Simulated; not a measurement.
# Tl₉Pd₁₃ seen along its three axes

Tl₉Pd₁₃ (space group P3̄m1, No. 164), with a = 8.887 Å and c = 5.588 Å. This is the relaxed structure, by LDA.

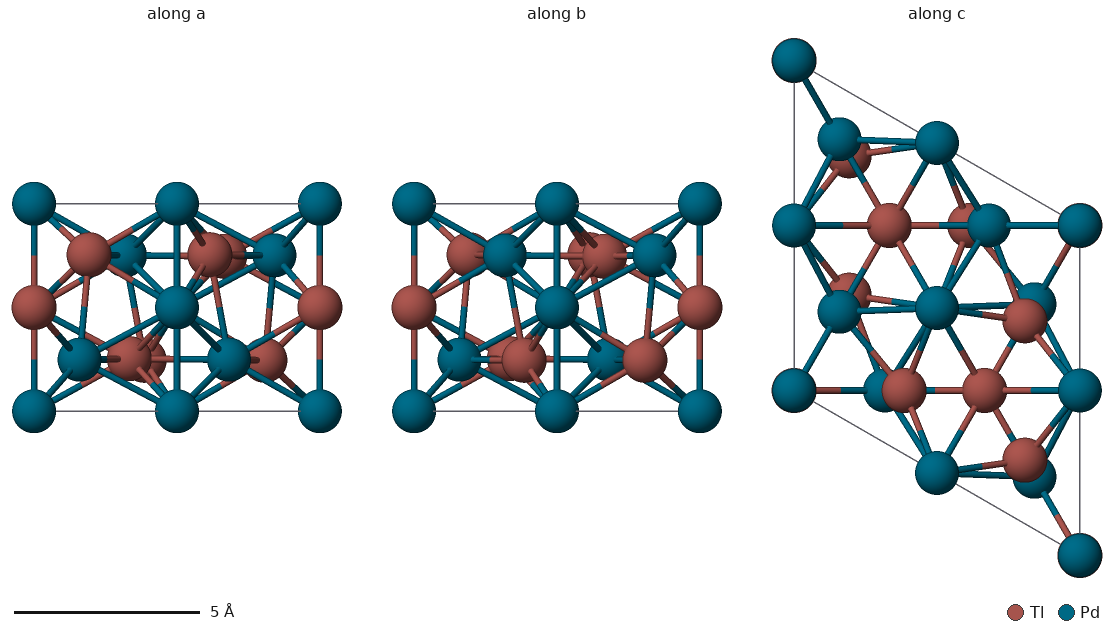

Down c the outline of the cell is a rhombus with angles of 60° and 120°, 8.89 Å on a side. The other two views show the cell's height c = 5.59 Å.

Atoms that lie behind one another merge in such a view: the 41 balls drawn show at 19 places down a, 19 places down b and 23 places down c.

The run says nothing on whether this crystal structure is the stable one.

Run time: 56 s on 4 threads of AMD EPYC 9R45 (Zen 5), shared host (cell relaxation, LDA, Tl9Pd13, 22 atoms, k-mesh 5×5×7, cutoff 420 eV).
